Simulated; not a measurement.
# Bands by layer and vacuum level of the (110) face of bcc Mo (6-atom slab), part 2 of 2

Aim: the bands that angle-resolved photoemission would see on the (110) face of bcc Mo (6-atom slab), and the vacuum level.

DFT, PBEsol, plane-wave PAW, scalar-relativistic; PAW set soft_1.

So far: The starting structure; Relaxing the atoms.

## (3) Layer-resolved bands, DOS and potential

This is the main run. States are solved along the surface zone's path and weighed by where they lie along the normal, since photoemission sees the top layers.

input.yaml

```yaml
crystal:
  lattice:
    - [2.7252347214, 0.0, 0.0]
    - [-3.6336462952, 2.5693759358, 0.0]
    - [0.0, 0.0, 24.1257241612]
  atoms:
    - { symbol: Mo, position: [1.0, 1.0, 0.724518008] }
    - { symbol: Mo, position: [1.0, 0.5, 0.6377779929] }
    - { symbol: Mo, position: [1.0, 1.0, 0.546115607] }
    - { symbol: Mo, position: [1.0, 0.5, 0.453884393] }
    - { symbol: Mo, position: [1.0, 1.0, 0.3622220071] }
    - { symbol: Mo, position: [1.0, 0.5, 0.275481992] }
kpoints:
  mp_grid: { grid: [24, 24, 1] }
scf:
  occupations: { method: fermi_dirac, width: 0.05 }
  n_extra_bands: 8
hamiltonian:
  xc: pbesol
  pseudopotentials: { kind: paw, paw: { folder: soft_1 }, xc_functional: pbe }
output:
  forces: true
  write_potential: true
  volumetric_format: []
  dos:
    projected: true
    de: 0.05
    e_range: [-30, 12]
    method: { smearing: { sigma: 0.15, scheme: gaussian } }
  eigenstates:
    kpoints:
      - [0.5, 0.0, 0.0]
      - [0.45833333, 0.0, 0.0]
      - [0.41666667, 0.0, 0.0]
      - [0.375, 0.0, 0.0]
      - [0.33333333, 0.0, 0.0]
      - [0.29166667, 0.0, 0.0]
      # [... 32 more points ...]
      - [0.05, 0.05, 0.0]
      - [0.025, 0.025, 0.0]
    e_range: [-8.0, 4.0]
    unfold:
      supercell_matrix: [[1, 0, 0], [0, 1, 0], [0, 0, 1]]
      layers:
        axis: 3
        edges: [0.109684, 0.408053, 0.408153, 0.591846, 0.591946, 0.890316]
```

Launch:

```
$ dft run input.yaml --threads 4 --pin off --max-ram 22528MiB --backend cpu --events-out ev --progress --plain --runs-dir out
```

Numbers of over 12 decimals in the logs are rounded to 6 here.

Log:

```text
[...]
Crystal: 6 atoms, lattice volume = 168.932 Å³
Basis set: ecut = 420 eV, 3363 PW (Γ), exchange–correlation on 40×60×324 points (8 copies of the dense FFT grid, shifted against one another)
Bands: 50, of which v1, the nominal top of the filled ones, is band 42 counted from 1 (41 counted from 0)
Symmetry: 8 space group operations
[...]
k-points: 157 of 576
[...]
SCF iter   1: F=—  HF=-29387.306023 eV  |F-HF|=—  |Δ(HF+E_count)|=         —  Δρ=8.10e-2  dr2=3.16e1  ethr=3.10e-3  ⟨swp⟩=9.4  Hψ=38221  notcnv=0
[...]
SCF iter  10: F=-29382.289967 eV  HF=-29382.289967 eV  |F-HF|=1.63e-8  |Δ(HF+E_count)|=   1.69e-7  Δρ=3.57e-6  dr2=4.00e-8  ethr=1.19e-10  ⟨swp⟩=17.3  Hψ=70464  notcnv=0
SCF 1 converged in 10 iterations: F = -29382.289967 eV  dr2 = 4.00e-8
[...]
NSCF: frozen V_eff on 40 k-points
[...]
SCF converged after 10 iterations
Free energy (F): -29382.289967 eV
[...]
Internal energy: -29382.252598 eV  (E = F + TS)
E sigma→0 (E₀):  -29382.271283 eV
Entropy (-TS):   -0.037369 eV (-6.228 meV/atom)
Fermi energy:    9.646777 eV
[...]
--- Forces (eV/Å), atoms counted from 1 ---
  atom   1  Mo     0.00000000     0.00000000     0.01212925
  atom   2  Mo    -0.00000000     0.00000000     0.01346226
  atom   3  Mo     0.00000000     0.00000000    -0.13101095
  atom   4  Mo     0.00000000    -0.00000000     0.13101095
  atom   5  Mo     0.00000000     0.00000000    -0.01346226
  atom   6  Mo     0.00000000     0.00000000    -0.01212925
  max |Σ_I F_I| component: 1.73e-18 eV/Å
--- Band table (eV; the first three rows and the last of 157) ---
  k-point 0: bands = [... 38 lower, 8.2957, 8.3760, 8.4062, 8.8358, 9.1781, 10.0745, 10.4056, 10.7329, ... 4 higher]
  k-point 1: bands = [... 38 lower, 8.2420, 8.3852, 8.5210, 8.9132, 9.1000, 10.1249, 10.2919, 10.6671, ... 4 higher]
  k-point 2: bands = [... 38 lower, 8.1866, 8.5048, 8.6963, 8.7484, 9.2329, 9.8745, 10.3560, 10.3913, ... 4 higher]
  k-point 156: bands = [... 38 lower, 9.9701, 10.0414, 10.3624, 10.7115, 10.8720, 11.2472, 11.8898, 11.8976, ... 4 higher]
```

Wall time 35 s (4 threads of Arm Neoverse V1, shared host); peak memory 1.1 GiB.

Numbers from this step:

```
free energy                                    : -29382.2900 eV
energy at zero smearing                        : -29382.2713 eV
smearing term TS                               : 0.03737 eV
Fermi energy                                   : 9.647 eV
zero of energy                                 : Fermi level
share of occupied states in no projected shell : 0.0128 of the occupied states in the window
DOS at the Fermi level                         : 4.618 states/eV/cell
work function, upper face                      : 4.642 eV
work function, lower face                      : 4.642 eV
```

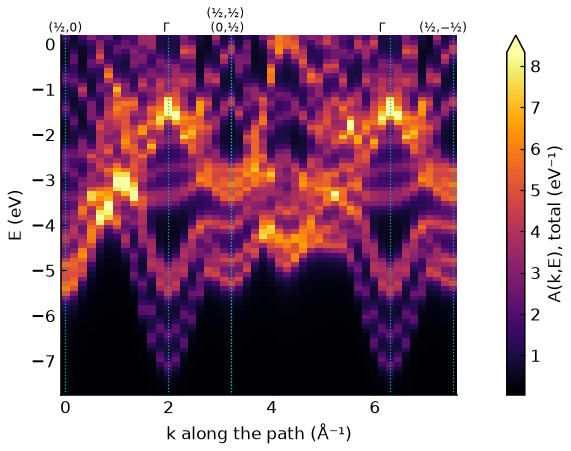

A(k,E), total over k along the path and E. Zero: Fermi level.

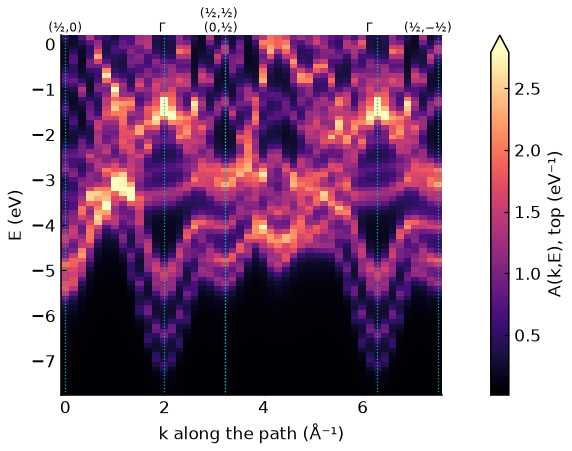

A(k,E), top over k along the path and E. Zero: Fermi level.

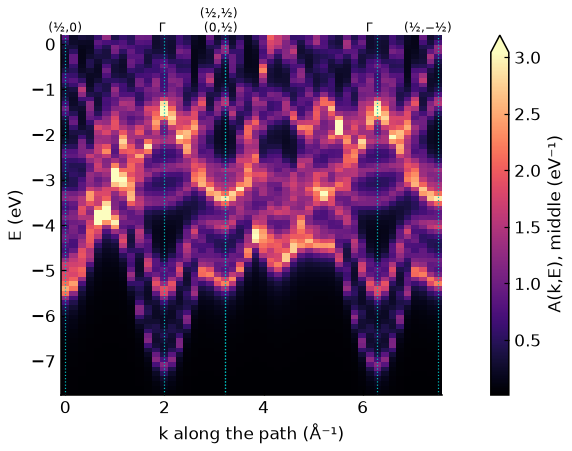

A(k,E), middle over k along the path and E. Zero: Fermi level.

Peaks of A(k,E) at the labelled points: for each region the eleven nearest the zero at most, each over 6 % of that point's highest, and the highest may be left out; weight and spread sum the levels within three half widths or 0.3 eV, so near peaks share levels. Peaks of the spectral function, the first 40 of 104 rows:

```
point  weight on  E (eV)  A (1/eV)  weight near the peak  rms spread of levels (eV)
(½,0)      total   -3.38     2.756                     2                      0.226
(½,0)      total   -2.76      2.81                     2                      0.167
(½,0)      total   -2.44     2.733                     2                      0.167
(½,0)      total   -1.44     2.421                     1                          0
(½,0)      total   -0.76     2.439                     1                          0
(½,0)        top   -3.38     0.768                 0.567                      0.225
(½,0)        top   -2.76      1.14                 0.752                      0.165
(½,0)        top   -2.44     0.905                 0.752                      0.165
(½,0)        top   -1.44     0.718                 0.291                          0
(½,0)        top   -0.76     0.853                 0.356                          0
(½,0)     middle   -3.82     1.091                 1.121                      0.333
(½,0)     middle   -3.38     1.218                 0.865                      0.224
(½,0)     middle   -2.44     0.922                 0.495                      0.145
(½,0)     middle   -1.44     0.984                 0.419                          0
(½,0)     middle   -0.76     0.732                 0.288                          0
    Γ      total   -5.12     3.967                     4                      0.219
    Γ      total   -3.42      3.27                     2                        0.1
    Γ      total    -3.3     3.324                     2                        0.1
    Γ      total   -2.74     2.755                     1                          0
    Γ      total   -2.12     3.091                     1                          0
    Γ      total    -1.4     10.32                     7                      0.127
    Γ      total   -0.82     3.621                     3                      0.316
    Γ      total   -0.48     3.077                     2                      0.171
    Γ        top   -5.44     1.212                 0.993                      0.172
    Γ        top   -5.12     1.603                 1.347                      0.211
    Γ        top    -3.3     1.273                  0.72                      0.098
    Γ        top   -2.74     0.757                 0.256                          0
    Γ        top   -2.12     0.829                 0.239                          0
    Γ        top   -1.32     3.517                 2.426                      0.137
    Γ        top   -0.82     1.467                 1.254                       0.31
    Γ        top   -0.48     1.048                 0.765                      0.169
    Γ     middle   -4.98     0.874                 0.886                      0.204
    Γ     middle   -3.46     1.148                 0.559                       0.08
    Γ     middle   -2.74      1.24                 0.489                          0
    Γ     middle   -2.12     1.432                 0.523                          0
    Γ     middle   -1.46     3.657                 2.144                       0.09
    Γ     middle   -0.82     0.685                  0.49                        0.2
    Γ     middle   -0.48     0.976                 0.469                      0.148
(0,½)      total   -5.28     4.749                     2                          0
(0,½)      total    -4.8      4.89                     2                          0
```

The DOS has structure finer than the step of the table below, so its rows give means over 1 eV, whole bins alone (the curve runs from -8.88 to -0.075 eV). Peaks (eV: height): total -3.9: 8.01, -2.9: 9.57, -1.6: 8.92; Mo 4d -3.9: 6.85, -2.9: 9.22, -1.6: 7.73; Mo 5s -4.7: 1.44, -1.6: 0.895; Mo 5p* -3.8: 0.162, -2.8: 0.172, -1.6: 0.292, -0.3: 0.247.

* holds the states left over by the projection beside any projected weight of its own. Table of DOS by E, zero at the Fermi level; means over each step; values in states/eV/cell:

```
E (eV)  total    Mo 4d   Mo 5s   Mo 5p*
    -8      0        0  2.1e-6        0
    -7  0.131  0.00110   0.128  0.00206
    -6  0.530   0.0582   0.456   0.0161
    -5   4.60     3.36    1.16   0.0760
    -4   7.24     6.15   0.947    0.141
    -3   8.57     8.23   0.189    0.155
    -2   7.32     6.57   0.551    0.208
    -1   5.56     4.69   0.631    0.233
```

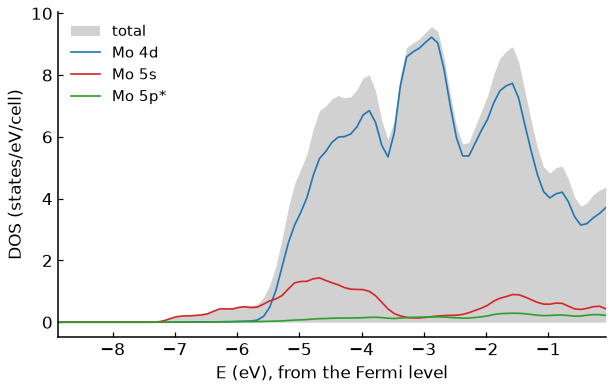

DOS against E.

Sums over each group's atoms; a table of it gives point samples, which can step over narrow peaks. DOS of the group against E, zero at the Fermi level; 7 of 10 lines; values in states/eV:

```
E (eV)  other layers: Mo 4d  layer 3: Mo 4d  middle: Mo 4d  layer 2: Mo 4d  layer 1: Mo 4d  other layers: Mo 5s  layer 1: Mo 5s
    -8                    0               0              0               0               0                    0               0
    -7               2.6e-4          4.3e-5         4.3e-5          1.7e-4          9.4e-5               0.0338         0.00623
    -6              0.00817         0.00440        0.00440         0.00558         0.00259                0.146          0.0354
    -5                0.965           0.777          0.777           0.724           0.241                0.386           0.124
    -4                 2.25            1.02           1.02            1.23            1.02                0.388           0.261
    -3                 3.05            1.44           1.44            1.81            1.24               0.0608          0.0371
    -2                 2.04            1.21           1.21           0.934            1.10                0.154          0.0715
    -1                 1.54           0.522          0.522           0.504            1.04                0.233           0.169
```

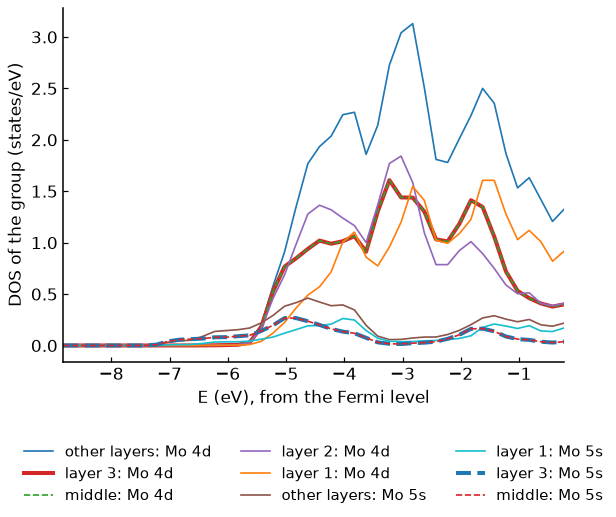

DOS of the group, plotted against E.

This run's widths, added to any smearing of the DOS itself: Gaussian 0.45 eV, Lorentzian 0.05 eV plus 0.05 an eV of depth. Table of intensity by binding energy, zero at the Fermi level; values in % of the maximum within 13 eV:

```
binding energy (eV)  21.2 eV  100 eV  1486.7 eV  5414.7 eV
                 -1     1.01    1.15       1.04       1.20
                  0     24.4    29.9       24.9       29.2
                  1     57.8    71.7       59.1       70.0
                  2     80.4    73.6       81.7       88.5
                  3     99.6    65.6       99.7       97.1
                  4     73.8    95.3       76.9       93.9
                  5     39.0    81.0       43.5       67.0
                  6     3.88    27.6       5.75       16.7
                  7     1.18    8.94       1.80       5.49
                  8    0.616    1.60      0.707       1.22
```

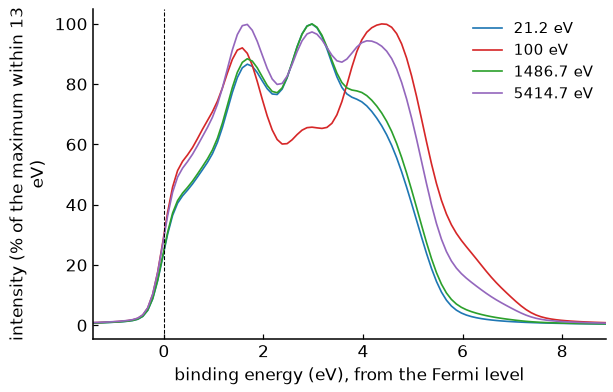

Intensity, plotted against binding energy.

Maxima picked by a test of local sharpness, so broad peaks and shoulders can be missing; peaks within 0.45 eV of a curve's cut are left out. Valence peaks, by row:

```
photon energy (eV)  binding energy (eV)  height (% of the maximum within 13 eV)  main shell  its share (%)
              21.2                 2.95                                     100       Mo 4d           99.9
              21.2                  1.7                                   86.64       Mo 4d          99.77
               100                  4.4                                     100       Mo 5s          67.01
               100                 2.95                                   65.73       Mo 4d          76.73
               100                 1.55                                   92.15       Mo 5s          51.16
              1487                 2.95                                     100       Mo 4d           98.8
              1487                  1.7                                   88.44       Mo 4d          96.14
              5415                  4.1                                    94.4       Mo 4d          68.83
              5415                 2.95                                   97.32       Mo 4d          92.25
              5415                 1.65                                     100       Mo 4d          76.99
```

The planar mean, electrostatic potential oscillates, so the rows of the table below give means over windows of 2.16 Å about each position, cut where the curve ends. Its maxima inside the range that stand out by 2 % of the span (Å: eV): 7.7: -3.62, 9.8: -2.36, 12.1: -2.10, 14.3: -2.36, 16.4: -3.62. Its minima: 6.7: -22.6, 8.8: -23.1, 11.0: -22.8, 13.1: -22.8, 15.3: -23.1, 17.4: -22.6.

From the Fermi level. Table of planar mean, electrostatic potential by z; means over each step:

```
z (Å)  planar mean, electrostatic potential (eV)
 1.08                                       4.64
 3.24                                       4.60
 5.40                                      -2.71
 7.56                                      -13.7
 9.72                                      -12.5
11.88                                      -12.3
14.04                                      -12.6
16.20                                      -13.7
18.36                                      -7.15
20.52                                       4.53
22.68                                       4.64
```

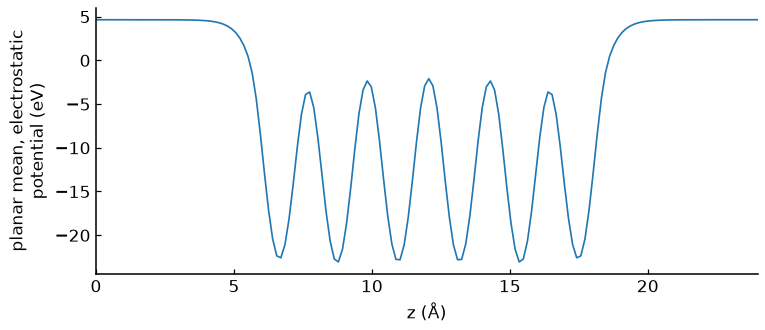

Planar mean, electrostatic potential, plotted against z.

Shapes are the site's partial DOS without matrix elements, which overweights lines from ligand s bands. Intensity, Mo L-beta2 against emission energy less the core level's binding energy, zero at the Fermi level; read off at these points:

```
emission energy less the core level's binding energy (eV)  intensity, Mo L-beta2 (% of the unpolarised maximum)
                                                     -8.0                                                  7.81
                                                     -7.0                                                  13.0
                                                     -6.0                                                  25.8
                                                     -5.0                                                  54.5
                                                     -4.0                                                  84.4
                                                     -3.0                                                  99.7
                                                     -2.9                                                  99.9
                                                     -2.0                                                  93.6
                                                     -1.0                                                  72.2
                                                      0.0                                                  41.1
                                                      1.0                                                  18.4
```

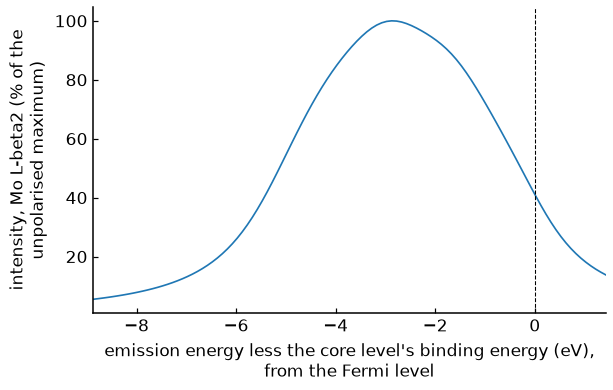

Intensity, Mo L-beta2, plotted against emission energy less the core level's binding energy.

The spectra weight each projected shell by its atomic cross section (Dirac–Hartree–Slater) and angular factor, for linear light with the analyser at 0° from the polarisation. Broadening, on top of any smearing of the DOS itself: a Gaussian of 0.45 eV and a Lorentzian of 0.05 eV plus 0.05 times the binding energy (full widths), Fermi edge at 300 K. Each atom is damped by exp[−depth/(λ cos θ)], θ = 0° from the normal, λ from the universal curve. Curves are cut 10 eV under the photon energy, above any shell that the free atom's threshold puts out of reach, or at the lower edge of the window: 8.9 eV at 21.2 eV, 8.9 eV at 100 eV, 8.9 eV at 1486.7 eV and 8.9 eV at 5414.7 eV. A star in tables and legends marks shells that hold the states left over by the projection (1.3 % of the filled ones), a stand-in for orbitals that the files don't project on. Dipole terms alone, which is rough above 3 keV; no background, satellites or final-state effects.

How the area divides among the shells (%):

```
shell  21.2 eV  100 eV  1486.7 eV  5414.7 eV
Mo 5s      0.1    56.7        4.6       26.6
Mo 4d     99.8    42.3       95.1       72.4
```

Cross sections used, in Mb an electron:

```
shell  21.2 eV  100 eV  1486.7 eV  5414.7 eV
Mo 5s    0.022   0.014     2.2e-4     1.8e-5
Mo 4d      5.0   0.021     8.4e-4     1.1e-5
```

Regions along c: top from 14.3 to 21.5 Å, middle from 9.8 to 14.3 Å.

States with weight above 0.08 nearest the zero at (½,0) of the zone, within the window kept, -7.1 to 0.2 eV (levels that the program groups as degenerate share a row):

```
E (eV)  weight, total  weight, top  weight, middle
 -4.88           1.00         0.42            0.15
 -4.84           1.00         0.31            0.39
 -4.37           1.00         0.41            0.18
 -4.21           1.00         0.37            0.26
 -3.82           1.00         0.31            0.38
 -3.37           1.00         0.26            0.49
 -2.77           1.00         0.44            0.12
 -2.43           1.00         0.32            0.37
 -1.44           1.00         0.29            0.42
 -0.76           1.00         0.36            0.29
```

States with weight above 0.08 nearest the zero at Γ of the zone, within the window kept, -7.1 to 0.2 eV (levels that the program groups as degenerate share a row):

```
E (eV)  weight, total  weight, top  weight, middle
 -2.13           1.00         0.24            0.52
 -1.61           1.00         0.47            0.07
 -1.54           1.00         0.13            0.73
 -1.46           1.00         0.30            0.40
 -1.41           1.00         0.32            0.36
 -1.35           1.00         0.26            0.47
 -1.27           1.00         0.45            0.09
 -1.24           1.00         0.49            0.02
 -0.81           1.00         0.44            0.12
 -0.47           1.00         0.32            0.35
```

States with weight above 0.08 nearest the zero at (0,½) of the zone, within the window kept, -7.1 to 0.2 eV (levels that the program groups as degenerate share a row):

```
E (eV)  weight, total  weight, top  weight, middle
 -5.28           2.00         0.49            1.01
 -4.79           2.00         0.82            0.35
 -4.03           2.00         0.65            0.69
 -3.42           2.00         0.38            1.23
 -3.10           2.00         0.84            0.31
 -2.78           2.00         0.76            0.49
 -1.28           2.00         0.64            0.73
 -0.11           2.00         0.70            0.59
```

States with weight above 0.08 nearest the zero at (½,½) of the zone, within the window kept, -7.1 to 0.2 eV (levels that the program groups as degenerate share a row):

```
E (eV)  weight, total  weight, top  weight, middle
 -5.28           2.00         0.49            1.01
 -4.79           2.00         0.82            0.35
 -4.03           2.00         0.65            0.69
 -3.42           2.00         0.38            1.23
 -3.10           2.00         0.84            0.31
 -2.78           2.00         0.76            0.49
 -1.28           2.00         0.64            0.73
 -0.11           2.00         0.70            0.59
```

The largest force component on a free atom is 0.013 eV/Å, so the atoms are at rest for these settings too. At the Fermi level the DOS is 4.62 states/eV a cell, and on the broadened curves Mo 4d holds 85 % of the total there.

## (4) Results

```
work function                                                                 : 4.64 eV
states held at the top                                                        : -1.24 eV at Γ (49 % on each face)
Mo 4d centre of the filled part above −10 eV, from the plotted curve, layer 3 : -2.91 eV
Mo 4d centre of the filled part above −10 eV, from the plotted curve, middle  : -2.91 eV
Mo 4d centre of the filled part above −10 eV, from the plotted curve, layer 1 : -2.36 eV
```

What this shows: The Fermi level of the (110) face of bcc Mo (6-atom slab) lies 4.64 eV below the vacuum. 1 level of weight over 0.3 between −3.0 and 0.2 eV at the labelled points keeps to the outer layers (over 36 % in the top region, under 6 % in the middle), as surface states do (in so thin a slab a quantum-well level with a node in the middle can look the same); it lies at -1.24 eV (Γ). In the main run, from 1486.7 eV towards hard X-rays the Mo 5s share grows by 22 points, as its cross section falls more slowly with photon energy than those of the shells it gains on. Small or evenly spaced maxima in the DOS and spectra can be ripples of the k-mesh or the slab's few quantum-well levels. The slab's own atoms span 10.8 Å, so bulk bands appear as a few quantum-well levels, and states of the two faces can mix.

[Logs are printed without paths, hosts, clocks, repeated set-up lines and the standing remarks that a program may print on its own settings, such as how far it seeks lower states.]

[Hosts, paths, dates, database ids (printed as entryN), source tags and the programs' standing remarks are cut or masked in the printed files.]

[Maps of the electrostatic potential energy from the program leave out the sawtooth potential of an applied field or a dipole correction, so their vacuum need not be flat; work functions include it.]
